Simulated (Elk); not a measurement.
# CrCl₃: density of states by spin

CrCl₃ in the trigonal space group R3̄, with a = 5.996 Å and c = 17.885 Å. A PBE+U calculation with U = 3.5 eV on Cr d in Elk (6 × 6 × 6 k-points). The cell is a computed one from the Materials Project. Zero is the top of the valence band. The minority spin is drawn downwards.

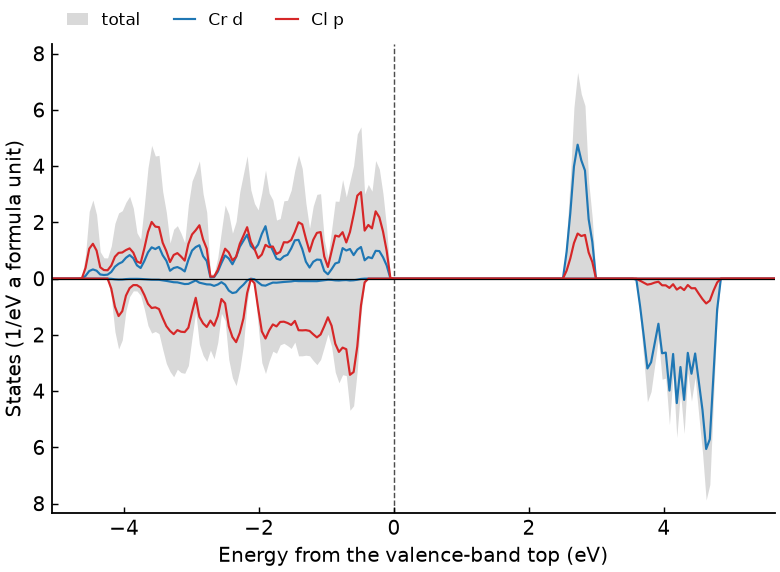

The majority spin holds 3.00 more electrons a formula unit than the minority spin, so the spin moment is 3.00 μB. No states of either spin lie in the 2.6 eV above zero. Gaps from PBE+U hang on the choice of U and are often still too small. Of the few simple magnetic orders tried, parallel moments have the lowest energy. That alone doesn't make CrCl₃ a ferromagnet, since spirals and orders with longer periods weren't among them. The curves by orbital count only what lies inside spheres round the atoms.

Measured cost: 1.8 min on 16 threads of Arm Neoverse V2, shared host (Elk, PBE+U, LAPW, spin-polarised, CrCl3, 8 atoms, k-mesh 6×6×6).
